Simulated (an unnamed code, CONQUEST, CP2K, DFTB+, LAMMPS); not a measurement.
# CP2K on K+ triflate in ethylene carbonate and vinylene carbonate and ethyl methyl carbonate at 300 K (117 atoms): settings against a plane-wave reference

How do the settings of CP2K change the result for K+ triflate in ethylene carbonate and vinylene carbonate and ethyl methyl carbonate at 300 K (117 atoms)? A plane-wave run serves as the yardstick.

Calculated with CP2K 2026.2; the method is named at each step.

## Step 1: The structure

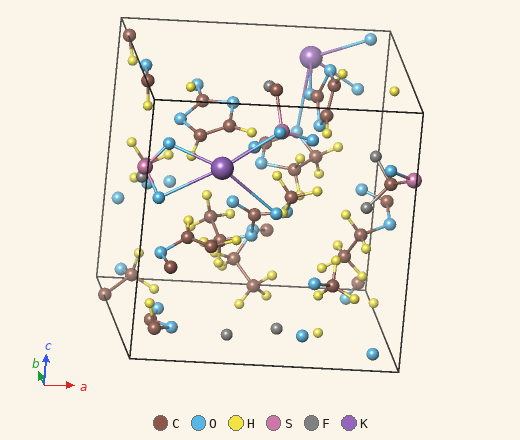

Start, viewed slightly off an axis; carbon brown, oxygen blue, hydrogen yellow, sulfur pink, fluorine grey, potassium purple. Bonds to atoms that aren't drawn are left out. Some periodic images of atoms are drawn too.

The cell holds 117 atoms: 32 C, 33 O, 42 H, 2 S, 6 F and 2 K. Cell: a = 11.378 Å, b = 11.378 Å, c = 11.378 Å, α = 90.0°, β = 90.0°, γ = 90.0°. 3 ethylene carbonate, 3 vinylene carbonate, 3 ethyl methyl carbonate, 2 K+, 2 triflate placed at random, at 1.36 g/cm³; overlaps pushed apart, then 10 ps at 550 K with Joung-Cheatham ions (J. Phys. Chem. B 112, 9020 (2008)); MMFF94 bonds, angles, torsions, charges and radii (Halgren, J. Comput. Chem. 17, 490 (1996)) in harmonic and 12-6 forms; charges of ions scaled by 0.8. Snapshot after 30 ps at 300 K and fixed volume.

The yardstick, on the same geometry:

- method: Kohn-Sham DFT, PBE, PAW, plane waves (unnamed code); cutoff 420 eV, Γ point, fermi-dirac smearing of 0.05 eV; PAW set soft_2
- r.m.s. force component: 1.235 eV/Å
- longest force: 6.466 eV/Å
- pressure: 2.536 GPa
- gap (highest filled to lowest empty level): 3.824 eV
- SCF cycles: 11
- time: 31 s on 4 threads of Intel Xeon Platinum 8259CL at 2.50GHz (Skylake/Cascade Lake), shared host
- CPU time: 73 s

## Step 2: PBE, DZVP-MOLOPT-SR, 600/50 Ry, OT DIIS

Method: Kohn-Sham DFT, PBE, GTH-PBE pseudopotentials, Gaussian and plane waves, DZVP-MOLOPT-SR-GTH, orbital transformation.

input.inp reads:

```
&GLOBAL
  PROJECT cell
  RUN_TYPE ENERGY_FORCE
  PRINT_LEVEL LOW
&END GLOBAL
&FORCE_EVAL
  METHOD QS
  STRESS_TENSOR ANALYTICAL
  &DFT
    BASIS_SET_FILE_NAME BASIS_MOLOPT
    POTENTIAL_FILE_NAME GTH_POTENTIALS
    &MGRID
      CUTOFF 600
      REL_CUTOFF 50
      NGRIDS 5
    &END MGRID
    &QS
      EPS_DEFAULT 1.0E-12
    &END QS
    &SCF
      SCF_GUESS ATOMIC
      EPS_SCF 1.0E-06
      MAX_SCF 30
      &OT
        MINIMIZER DIIS
        PRECONDITIONER FULL_ALL
        ENERGY_GAP 0.001
      &END OT
      &OUTER_SCF
        EPS_SCF 1.0E-06
        MAX_SCF 8
      &END OUTER_SCF
      &PRINT
        &RESTART OFF
        &END RESTART
      &END PRINT
    &END SCF
    &XC
      &XC_FUNCTIONAL PBE
      &END XC_FUNCTIONAL
    &END XC
    &PRINT
      &MULLIKEN ON
      &END MULLIKEN
      &HIRSHFELD ON
        SHAPE_FUNCTION DENSITY
      &END HIRSHFELD
      &MO_CUBES
        NHOMO 1
        NLUMO 4
        WRITE_CUBE F
      &END MO_CUBES
    &END PRINT
  &END DFT
  &SUBSYS
    &CELL
      A 11.37843 0.00000 0.00000
      B 0.00000 11.37843 0.00000
      C 0.00000 0.00000 11.37843
    &END CELL
    &TOPOLOGY
      COORD_FILE_NAME structure.xyz
      COORD_FILE_FORMAT XYZ
    &END TOPOLOGY
    &KIND C
      BASIS_SET DZVP-MOLOPT-SR-GTH-q4
      POTENTIAL GTH-PBE-q4
    &END KIND
    &KIND O
      BASIS_SET DZVP-MOLOPT-SR-GTH-q6
      POTENTIAL GTH-PBE-q6
    &END KIND
    &KIND H
      BASIS_SET DZVP-MOLOPT-SR-GTH-q1
      POTENTIAL GTH-PBE-q1
    &END KIND
    &KIND S
      BASIS_SET DZVP-MOLOPT-SR-GTH-q6
      POTENTIAL GTH-PBE-q6
    &END KIND
    &KIND F
      BASIS_SET DZVP-MOLOPT-SR-GTH-q7
      POTENTIAL GTH-PBE-q7
    &END KIND
    &KIND K
      BASIS_SET DZVP-MOLOPT-SR-GTH-q9
      POTENTIAL GTH-PBE-q9
    &END KIND
  &END SUBSYS
  &PRINT
    &FORCES ON
    &END FORCES
    &STRESS_TENSOR ON
    &END STRESS_TENSOR
  &END PRINT
&END FORCE_EVAL
```

structure.xyz reads:

```xyz
117

C 3.95947 7.42056 4.09623
C 4.25132 6.08996 3.48362
O 5.49225 5.72096 3.89393
C 5.42341 4.94142 5.04178
O 4.40948 4.62192 5.66498
O 6.71305 4.57675 5.35947
C 6.69325 3.52822 6.32333
H 4.86929 8.06344 4.06938
H 3.68399 7.24123 5.09583
H 3.23022 7.93725 3.47543
H 4.31595 6.35235 2.43555
H 3.46598 5.36265 3.61311
H 6.26849 2.62853 5.88629
H 6.05241 3.81121 7.14895
H 7.74154 3.36267 6.69325
C 9.48438 5.65736 3.20064
C 9.97206 4.89455 4.41051
O 11.22346 5.33011 4.80466
C 11.19683 6.57685 5.41431
O 10.18313 7.18559 5.68478
O 1.11486 7.05190 5.54130
C 1.17653 8.40161 5.94091
H 10.28963 5.46995 2.42611
H 9.31529 6.68130 3.35834
H 8.53678 5.36083 2.73321
H 10.10188 3.89120 4.12764
H 9.28321 5.02301 5.22384
H 0.83267 9.01331 5.14168
H 2.13573 8.72100 6.30911
H 0.50020 8.49980 6.84469
C 6.21148 8.59026 0.80889
C 5.43081 9.60863 1.63565
O 6.19476 10.11212 2.77884
C 6.95507 11.23734 2.46059
O 7.21245 0.24122 1.30226
O 7.53571 0.36616 3.56668
C 8.46567 1.38805 3.20542
H 6.86893 7.98845 1.49069
H 6.89499 9.21573 0.21778
H 5.60399 8.00632 0.16237
H 4.52634 9.10218 2.02013
H 5.09651 10.46895 1.03623
H 8.59777 1.98349 4.13367
H 8.00689 2.12959 2.52089
H 9.37105 0.96227 2.80535
O 10.35039 0.87409 0.47152
C 11.00636 11.19524 0.36456
O 0.94680 11.07042 0.48233
C 1.20543 9.67508 0.69192
C 0.05723 9.02594 11.34543
O 10.38009 10.01017 0.02424
H 1.37793 9.36775 1.74864
H 2.17328 9.42100 0.20026
H 0.25727 8.77402 10.32206
H 11.27534 8.10554 0.46959
O 1.94867 6.46090 0.26717
[... 57 atom lines left out ...]
F 9.68862 2.11673 6.46204
F 0.26216 3.10290 7.02015
K 8.11726 11.14836 10.13135
K 3.15751 0.15270 8.48125
```

The run is started by

```
$ OMP_NUM_THREADS=1 mpirun -np 4 cp2k.psmp -i input.inp > output.txt
```

Numbers of over 12 decimals in the logs are rounded to 6 here.

The program printed:

```text
CP2K| version string:                                       CP2K version 2026.2
 CP2K| Input file name                                                 input.inp
 GLOBAL| Basis set file name                                        BASIS_MOLOPT
 GLOBAL| Potential file name                                      GTH_POTENTIALS
 GLOBAL| Run type                                                   ENERGY_FORCE
 GLOBAL| Total number of message passing processes                             4
 GLOBAL| Number of threads for this process                                    1
 TOTAL NUMBERS AND MAXIMUM NUMBERS
  Total number of            - Atomic kinds:                                   6
                             - Atoms:                                        117
                             - Shell sets:                                   117
                             - Shells:                                       503
                             - Primitive Cartesian functions:                585
                             - Cartesian basis functions:                   1262
                             - Spherical basis functions:                   1187
  Maximum angular momentum of- Orbital basis functions:                        2
                             - Local part of the GTH pseudopotential:          2
                             - Non-local part of the GTH pseudopotential:      3
 SCF PARAMETERS         Density guess:                                    ATOMIC
                        max_scf:                                              30
                        eps_scf:                                        1.00E-06
                        Outer loop SCF in use
                        eps_scf                                         1.00E-06
                        max_scf                                                8
 Extrapolation method: initial_guess
 Number of electrons:                                                        440
[... lines left out ...]
  Step     Update method      Convergence         Total energy    Change
[... lines left out ...]
  Total energy:                                              -958.156081
[... lines left out ...]
  Preconditioner : FULL_ALL            : diagonalization, state selective
  Precond_solver : DEFAULT
  stepsize       :    0.15000000                  energy_gap     :    0.00100000
  eps_taylor     :   0.10000E-15                  max_taylor     :             4
  ----------------------------------- OT ---------------------------------------
  Step     Update method      Convergence         Total energy    Change
[...]
5 OT DIIS     0.15E+00     0.00000161      -958.1572805971 -2.48E-07
     6 OT DIIS     0.15E+00     0.00000055      -958.1572806183 -2.12E-08
  *** SCF run converged in     6 steps ***
  Electronic density on regular grids:       -440.0000000000        0.0000000000
  Core density on regular grids:              439.9999999998       -0.0000000002
  Total charge density on r-space grids:       -0.0000000002
  Total charge density g-space grids:          -0.0000000002
  Overlap energy of the core charge distribution:               2.72137e-05
  Self energy of the core charge distribution:              -2404.807088
  Core Hamiltonian energy:                                    695.697669
  Hartree energy:                                             979.530461
  Exchange-correlation energy:                               -228.578350
  Total energy:                                              -958.157281
  outer SCF iter =    2 RMS gradient =   0.55E-06 energy =       -958.1572806183
  outer SCF loop converged in   2 iterations or   36 steps
 !-----------------------------------------------------------------------------!
                     Mulliken Population Analysis
 #  Atom  Element  Kind  Atomic population                           Net charge
       1     C        1          4.243167                             -0.243167
       2     C        1          4.035355                             -0.035355
       3     O        2          6.092816                             -0.092816
[...]
116     K        6          8.407951                              0.592049
     117     K        6          8.366284                              0.633716
 # Total charge                            440.000000                 -0.000000
 !-----------------------------------------------------------------------------!
 !-----------------------------------------------------------------------------!
                           Hirshfeld Charges
  #Atom  Element  Kind  Ref Charge     Population                    Net charge
      1       C      1       4.000          4.146                        -0.146
      2       C      1       4.000          4.020                        -0.020
      3       O      2       6.000          6.077                        -0.077
[...]
116       K      6       9.000          8.722                         0.278
    117       K      6       9.000          8.636                         0.364
  Total Charge                                                           -0.000
 !-----------------------------------------------------------------------------!
  Eigenvalues of the occupied subspace spin            1
      -1.08285838     -1.05198285     -1.03518543     -1.02295406
      -0.96238517     -0.94963254     -0.93843665     -0.93837057
      -0.93017742     -0.92661542     -0.92468422     -0.91824152
[...]
-0.04692558     -0.04114073     -0.04056958     -0.03420960
 Fermi Energy [eV] :   -0.930891
  Using OT eigensolver for additional unoccupied orbitals spin            1
  Lowest Eigenvalues of the unoccupied subspace spin            1
 WARNING : did not converge in ot_eigensolver
 number of iterations          299  exceeded maximum
 current gradient / target gradient   1.1308714581034472E-004  /    1.0000000000000001E-005
       0.10746393      0.13777605      0.14312251      0.15168348
 HOMO - LUMO gap [eV] :    3.855133
 ENERGY| Total FORCE_EVAL ( QS ) energy [hartree]           -958.157281
 FORCES| Atomic forces [hartree/bohr]
 FORCES|   Atom     x               y               z               |f|
 FORCES|      1  1.13236567E-02  1.81117929E-02 -1.33980528E-02   2.52144812E-02
 FORCES|      2 -3.61637469E-02  4.63391037E-02 -4.08732340E-02   7.15943460E-02
 FORCES|      3  4.59159919E-02 -5.46203215E-02  4.41808182E-02   8.39261731E-02
[...]
FORCES|    116  6.92308756E-04 -7.42616817E-04  2.26781208E-03   2.48470175E-03
 FORCES|    117  1.31276436E-02 -4.98966994E-03 -4.18677997E-03   1.46547248E-02
 FORCES| Sum    -1.02793562E-02 -8.32381698E-03  2.55604493E-03
 FORCES| Total atomic force                                       1.34716168E-02
 STRESS| Analytical stress tensor [bar]
 STRESS|                        x                   y                   z
 STRESS|      x        3.21791705164E+04  -1.64376682116E+03  -5.92314988287E+02
 STRESS|      y       -1.64376682116E+03   5.06991239444E+04   7.17947528557E+03
 STRESS|      z       -5.92314988287E+02   7.17947528557E+03   2.02384323882E+04
 STRESS| 1/3 Trace                                             3.43722422830E+04
```

Hardware: 4 MPI ranks of Intel Xeon Platinum 8259CL at 2.50GHz (Skylake/Cascade Lake), shared host.

Banners, paths, timers and routine set-up lines are dropped from the logs unmarked, and long logs keep their key lines alone; longer cuts are marked.

The solver for the empty levels stopped short of its threshold, so the gap is rough.

Numbers from this run, and their distance from the reference:

```
r.m.s. force component                           : 1.27 eV/Å
r.m.s. difference of force components            : 170 meV/Å
longest difference of force vectors              : 686.6 meV/Å
force difference over r.m.s. force               : 13.77 %
slope of forces against the reference's          : 1.02
correlation of force components                  : 0.9912
gap (highest filled to lowest empty level) : 3.855 eV
gap difference                                   : 0.0316 eV
pressure                                         : 3.437 GPa
pressure difference                              : 0.9016 GPa
```

Length of the force difference by element (eV/Å):

| element | atoms | mean | most |
| --- | --- | --- | --- |
| C | 32 | 0.28 | 0.67 |
| F | 6 | 0.49 | 0.69 |
| H | 42 | 0.044 | 0.12 |
| K | 2 | 0.025 | 0.038 |
| O | 33 | 0.38 | 0.59 |
| S | 2 | 0.41 | 0.42 |

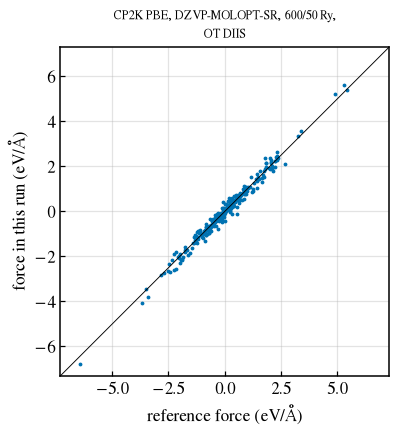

Force components against those of the reference; the line marks equality.

The surroundings of C70, which bears the longest force, nearest first, numbered as they follow in the input and with coordinates relative to it.

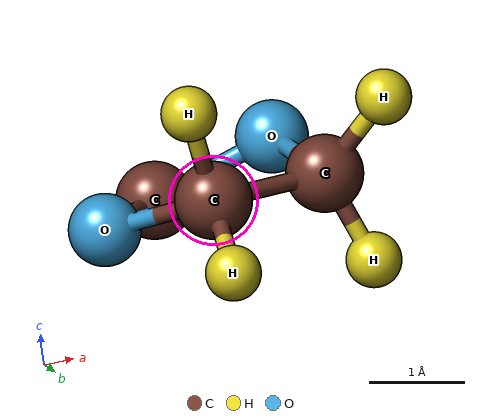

The atoms of the table, within 2.2 Å (arrows a, b, c point along x, y, z); some may hide others; the central atom is ringed.

| atom | x | y | z | distance (Å) | Hirshfeld charge (e) | Fx | Fy | Fz (eV/Å) |
| --- | --- | --- | --- | --- | --- | --- | --- | --- |
| C70 | 0.00 | 0.00 | 0.00 | 0.00 | -0.02 | -0.18 | -6.77 | -0.44 |
| H74 | 0.24 | -0.51 | -0.95 | 1.11 | 0.05 | -0.60 | 0.34 | 0.02 |
| H75 | 0.07 | -0.84 | 0.75 | 1.13 | 0.03 | -0.44 | 0.69 | -0.53 |
| C69 | 0.99 | 0.98 | 0.31 | 1.42 | -0.02 | 1.82 | 1.08 | 0.52 |
| O71 | -1.34 | 0.52 | 0.04 | 1.44 | -0.06 | 1.88 | 0.80 | -0.22 |
| H73 | 1.27 | 1.48 | -0.58 | 2.03 | 0.04 | 1.06 | 0.61 | -0.81 |
| C67 | -1.07 | 1.72 | 0.57 | 2.10 | 0.25 | -0.92 | 2.03 | 1.93 |
| H72 | 1.83 | 0.58 | 0.90 | 2.12 | 0.06 | -0.18 | 0.27 | -0.31 |
| O68 | 0.23 | 1.91 | 1.06 | 2.20 | -0.07 | -2.04 | 0.54 | -0.08 |

Forces lie 14 % from the reference's.

The forces add up to 0.69 eV/Å instead of zero, usually a sign of too coarse a grid.

[end of part 1 of 2]

[Also dropped from logs without a mark: logging warnings of Python, and SIESTA's first energy breakdown and zero terms.]

[Logs are printed without paths, hosts, clocks, repeated set-up lines and the standing remarks that a program may print on its own settings, such as how far it seeks lower states.]

[Hosts, paths, dates, database ids (printed as entryN), source tags and the programs' standing remarks are cut or masked in the printed files.]

[The MMFF94 radii named for the starting cell were scaled by 0.96; in molecules described by MMFF94, hydrogen bound to N, O or S took a small fixed 12-6 site in their place.]
